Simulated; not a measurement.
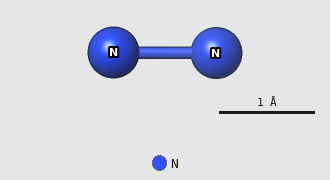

Figure 1. The input geometry (ball-and-stick view, seen on its broad side).

## Single-point calculation of N$_{2}$

- system: N$_{2}$
- method: RKS PBE-D4/def2-TZVPPD

The geometry is one partner of a complex, in the basis of both. The input adds 6 ghost centres (basis functions without nuclei or electrons, not drawn) at the places of a partner molecule, so the energy is that in the basis of the pair. The geometry comes from this level: PBE0-D4/def2-TZVP.

Input file
```yaml
crystal:
  periodic: [false, false, false]
  atoms:
    - {symbol: N, position_ang: [0.090483, 0.486092, 2.398436]}
    - {symbol: N, position_ang: [0.406843, 0.251355, 3.413632]}
basis:
  gaussian:
    orbitals: "def2-TZVPPD.json"
    ghost_atoms:
      - {symbol: C, position_ang: [0.094531, -0.313126, -1.209453]}
      - {symbol: O, position_ang: [-0.984319, 0.419101, -0.679812]}
      - {symbol: H, position_ang: [-0.203924, -0.657022, -2.200521]}
      - {symbol: H, position_ang: [0.339132, -1.195398, -0.604015]}
      - {symbol: H, position_ang: [1.000636, 0.296234, -1.319667]}
      - {symbol: H, position_ang: [-0.743381, 0.712866, 0.201400]}
hamiltonian: {xc: pbe, dispersion: d4}
```

Run as:
```bash
dft run in.yaml --threads 4 --pin off --events-out ev --progress --plain --max-ram 9574MiB
```

The program's output
```
Functional definition: PBE
  name "PBE"
  cite "Perdew, Burke & Ernzerhof, Phys. Rev. Lett. 77, 3865 (1996) doi:10.1103/PhysRevLett.77.3865"
  parent pbe
  parameter kappa = 0.804
  parameter beta = 0.06672455060314922
  exchange = pbe_x(kappa = kappa, mu = beta*pi^2/3)
  correlation = pbe_c(beta = beta)
904 factors; their error is unknown
mean field evaluation 1: about -2976.4662 eV, gradient 3.2e1 eV
mean field evaluation 2: about -2976.6002 eV, gradient 2.9e1 eV
mean field evaluation 4: about -2978.3533 eV, gradient 9.9e-2 eV
mean field evaluation 8: about -2978.3487 eV, gradient 1.6e-3 eV
mean field -2978.34869134 eV, -109.4522956097 hartree, gradient 8.6e-5 eV, S^2 0.000000; 0 other end points of the search recorded, 0 dependent functions left out
reference -2978.34872018 eV, -109.4522966694 hartree; 7, 7 occupied and 212, 212 virtual orbitals, 904 factors
Total energy: -2978.35860735 eV, -109.4526600161 hartree
```

Key numbers

- outcome: converged
- total energy: −2978.3586 eV
- mean-field energy: −2978.3487 eV
- dispersion energy: −0.0099 eV
- SCF solution under orbital rotations: stable
- hardware: 4 threads of Arm Neoverse V2, 23 GiB of memory available, shared host
- wall time: 0.65 s (CPU time 2.2 s)
- peak memory: 0.43 GiB
